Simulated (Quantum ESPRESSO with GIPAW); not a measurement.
# Reading a static ³¹P powder pattern: Mg₃P₂O₈

Mg₃P₂O₈ (space group P2₁/c, No. 14). GIPAW with PBEsol, as programmed for Quantum ESPRESSO, gave the shielding tensors, after atoms and cell had been relaxed. A straight line, fitted to 5 measured shifts of other solids with a scatter of 0.8 ppm, turns shielding into shift; the zero is 85 % H₃PO₄ in water. The plot shows what the P site would give in a powder that doesn't spin, from the shielding tensor alone; couplings to other nuclei are left out, and 0.46 ppm of broadening is added. The tensor is scaled by the slope of the line, as the shift is.

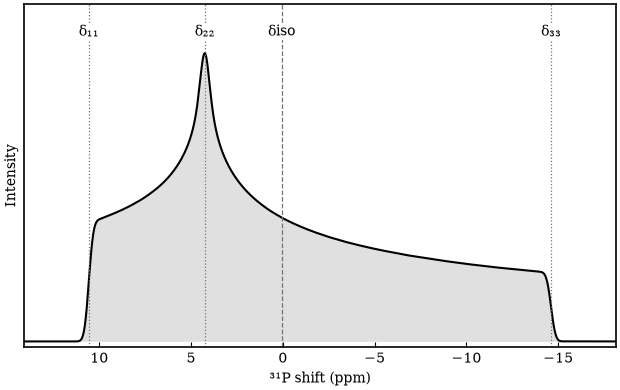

Each P atom has four O at 1.54 to 1.56 Å, none of them bridging. The pattern begins at δ₁₁ = 10.6 ppm, peaks at δ₂₂ = 4.3 ppm and ends at δ₃₃ = −14.6 ppm: the shifts with the field along each of the tensor's own axes. The span is 25.2 ppm and the skew 0.50. Fast spinning at the magic angle would gather all this into one line at the mean, 0.1 ppm.

Values given without a source come from calculations.

Measured cost: 18 min on 8 MPI ranks of Arm Neoverse V2, shared host (Quantum ESPRESSO's gipaw.x, NMR shieldings, PBEsol, Mg3P2O8, 26 atoms, k-mesh 3×2×2, cutoff 65 Ry). The earlier runs whose files it reads are not counted.

[This study's Quantum ESPRESSO runs used a patched development version (8.0dev).]
